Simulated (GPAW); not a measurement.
# LiTaO3 (R3c): G0W0 with GPAW, start to end, part 2 of 2

How does a plane-wave GW calculation on LiTaO3 (R3c) run from the first input to the gap?

GPAW 26.7.0; LDA and many-body steps on it, plane waves. Known limits of the many-body steps: not at the basis limit; no spin-orbit coupling.

So far. Step 3 (Bands along the symmetry lines): The gap is 3.751 eV, +0.001 eV from the run before at this level. Step 4 (Empty states on the mesh, 4×4×4 mesh, 94 bands): On this mesh the gap is 3.771 eV.

## Step 5: Screening and self-energy, 4×4×4 mesh, 84 bands, screening to 50 eV

Now the one-shot GW correction: screening in the RPA, then the self-energy of the levels asked for.

This step: G0W0 on LDA, plane waves, PAW.

run.py

```python
import json
import numpy as np
from gpaw.mpi import world
from gpaw.response.g0w0 import G0W0

gw = G0W0('full.gpw',
    filename='gw',
    kpts=[0],
    bands=(30, 34),
    ecut=50,
    nbands=84,
    integrate_gamma='WS',
    ppa=True)
gw.calculate()
res = {mode: {k: v for k, v in r.items() if k != 'sigma_eskwn'}
       for mode, r in gw.all_results.items()}

if world.rank == 0:
    with open('result.json', 'w') as f:
        json.dump(res, f, default=lambda x: x.tolist())
```

On the command line:

```sh
mpirun -n 4 gpaw python run.py
```

Numbers of over 12 decimals in the logs are rounded to 6 here.

The program printed:

```text
Using integrator: PointIntegrator
FrequencyGridDescriptor(from 0.000+0.000j to 0.000+27.211j eV, 2 points)
Nonperiodic BCs:  [False False False]
Using integrator: PointIntegrator
FrequencyGridDescriptor(from 0.000+0.000j to 0.000+27.211j eV, 2 points)
Nonperiodic BCs:  [False False False]
  ___  _ _ _
 |   || | | |
 | | || | | |
 |__ ||_____|
 |___|

BZ k-points: Symmetries present (total): 3

  [... matrices ...]
64 k-points: 4 x 4 x 4 Monkhorst-Pack grid + [1/8,1/8,1/8]
14 k-points in the irreducible part of the Brillouin zone
       k-points in crystal coordinates                weights
   0:     0.00000000    0.00000000    0.00000000          1/64
   1:     0.25000000    0.00000000   -0.25000000          6/64
   2:     0.25000000    0.00000000    0.00000000          6/64
   3:     0.25000000    0.25000000   -0.25000000          6/64
   4:     0.25000000    0.25000000    0.00000000          6/64
   5:     0.25000000    0.25000000    0.25000000          2/64
   6:     0.50000000    0.00000000    0.00000000          3/64
   7:     0.50000000    0.00000000    0.25000000          6/64
   8:     0.50000000    0.25000000   -0.25000000          6/64
   9:     0.50000000    0.25000000    0.00000000          6/64
          ...
  13:     0.50000000    0.50000000    0.50000000          1/64

Distributing spins, k-points and bands (1 x 1 x 4) over 4 processes
Number of blocks: 1

Quasi particle states:
k-points (IBZ indices): [0]
Band range: (30, 34)
  [... matrices ...]
Computational parameters:
Plane wave cut-off: 50 eV
Number of bands: 84
Coulomb cutoff: None
Broadening: 0.1 eV

fxc modes: GW
Kernel: RPA
Using Godby-Needs plasmon-pole approximation:
  Fitting energy: i*E0, E0 = 1.000 Hartree
Summing all q:

Calculating screened Coulomb potential
No Coulomb truncation
FrequencyGridDescriptor(from 0.000+0.000j to 0.000+27.211j eV, 2 points)
Removing empty qpoint cache files...

Calculating chi0 body with:
    Ground state adapter containing:
    Number of spins: 1
    Number of kpoints: 64
    Number of irreducible kpoints: 14
    Number of completely occupied states: 32
    Number of partially occupied states: 32
    Occupied states memory: 16.0 M / cpu

    Linear response parametrization:
    q_c: [0.0, 0.0, 0.0]
    Number of frequency points: 2
    Planewave cutoff: 50.0
    Number of bands: 84
    Number of planewaves: 77
    Broadening (eta): 1e-06
    comm.size: 4
    kncomm.size: 4
    blockcomm.size: 1

    Memory estimate of potentially large arrays:
        chi0_wGG: 0.180939 M / cpu
Integrating chi0 body.

Symmetries of q_c:
    Direct symmetries (Uq -> q): 3
    Indirect symmetries (TUq -> q): 3
In total 6 allowed symmetries.

  [... matrices ...]
14 groups of equivalent kpoints. 78.125% reduction.

Integral kind: response function
Integrating chi0 head and wings.

Symmetries of q_c:
    Direct symmetries (Uq -> q): 3
    Indirect symmetries (TUq -> q): 3
In total 6 allowed symmetries.

  [... matrices ...]
14 groups of equivalent kpoints. 78.125% reduction.

Integral kind: response function wings

Calculating chi0 body with:
    Ground state adapter containing:
    Number of spins: 1
    Number of kpoints: 64
    Number of irreducible kpoints: 14
    Number of completely occupied states: 32
    Number of partially occupied states: 32
    Occupied states memory: 16.0 M / cpu

    Linear response parametrization:
[... the further q-points ...]

Results:
f:      Occupation numbers
eps:     KS-eigenvalues [eV]
vxc:     KS vxc [eV]
exx:     Exact exchange [eV]
sigma:   Self-energies [eV]
dsigma:  Self-energy derivatives
Z:       Renormalization factors
qp:      QP-energies [eV]

k-point 0 (0): (0.000, 0.000, 0.000)                GW
band       f     eps     vxc     exx   sigma  dsigma       Z      qp
                                                                   GW
  30   1.000   4.025 -20.916 -25.819   4.949  -0.279   0.782   4.062
  31   1.000   4.025 -20.916 -25.819   4.949  -0.279   0.782   4.062
  32   0.000   7.796 -19.591 -13.654  -3.377  -0.203   0.832   9.925
  33   0.000   7.796 -19.591 -13.654  -3.377  -0.203   0.832   9.925
```

Elapsed: 85 s, on 4 MPI ranks of Intel Xeon 6975P-C (Granite Rapids), shared host; peak memory 2.4 GiB; 5.7 min of CPU time.

This step gave:

```
G0W0 gap on the points computed              : 5.864 eV
least direct G0W0 gap on the computed points : 5.864 eV
Z at the valence top                         : 0.7816
Z at the conduction bottom                   : 0.8316
starting gap on the mesh                     : 3.771 eV
k of the valence top                         : 0, 0, 0
k of the conduction bottom                   : 0, 0, 0
```

The gap on the mesh goes from 3.77 eV to 5.86 eV, a correction of +2.09 eV. The start differs from the 3.75 eV found before because the two sample other k points.

Limits: finite bands, cutoff and mesh; no spin-orbit coupling. v1 is the top filled band, c1 the lowest empty one. The levels before and after the correction (eV, zero at the valence-band top of each column):

```
           conduction bottom  valence top
Kohn-Sham               3.77         0.00
     G0W0               5.86         0.00
```

```
             level  energy (eV)
Kohn-Sham  Γ v2-v1        0.000
Kohn-Sham  Γ c1-c2        3.771
     G0W0  Γ v2-v1        0.000
     G0W0  Γ c1-c2        5.864
```

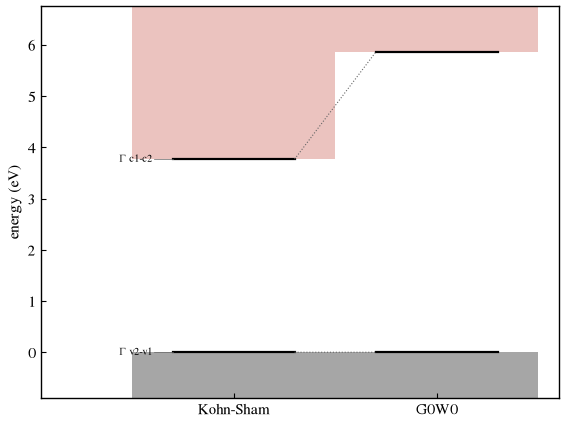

Levels before and after the correction. Shaded: valence and conduction bands.

## Step 6: Where the time went

Times are wall times on 4 MPI ranks of Intel Xeon 6975P-C (Granite Rapids), shared host, good to a factor of about two.

```
                          step  time  share  memory (GiB)
                  ground state  39 s   22 %           1.1
bands along the symmetry lines  29 s   16 %           1.2
      empty states on the mesh  24 s   13 %           1.2
     screening and self-energy  85 s   48 %           2.4
```

## Step 7: Summary of results

| Property | Result |
| --- | --- |
| LDA gap | 3.75 eV, indirect (only 21 meV under the direct gap) |
| G0W0 gap on the mesh | 5.86 eV |
| G0W0 gap over the zone (rigid shift) | 5.84 eV |
| GW settings | 4×4×4 mesh, 84 bands, screening to 50 eV, Godby-Needs plasmon pole |
| known limits | not at the basis limit; no spin-orbit coupling |

In words: G0W0 moves the gap on the mesh from 3.77 eV to 5.86 eV (+2.09 eV), with Z of 0.78 and 0.83 at the edges. The mesh misses the band edges by 0.02 eV in all; a rigid shift gives 5.84 eV for the zone. Only 1 of the mesh's irreducible points was corrected, so a valley elsewhere could overtake. The dearest step here is «screening and self-energy». Bands and cutoff are finite, so the gap is not at the basis limit. The miss can reach some tenths of an eV and take either sign; the mesh is an error of its own. These stock PAW sets were not made for GW; the filled d or f shell of Ta lies in the frozen core, which bears on start and correction. In the G0W0 run levels were corrected at 1 k point alone, so a gap called «on the mesh» is the least over those, and an edge elsewhere would be missed. The many-body steps are scalar-relativistic: spin-orbit coupling is not in them.

[Paths, hosts, dates, memory and timing lines, banners, echoed tables and standing remarks are left out of the program output.]

[Logs are printed without paths, hosts, clocks, repeated set-up lines and the standing remarks that a program may print on its own settings, such as how far it seeks lower states.]

[Runs of the session that timed out or met a known fault of the program may be left out.]

[Hosts, paths, dates, database ids (printed as entryN), source tags and the programs' standing remarks are cut or masked in the printed files.]
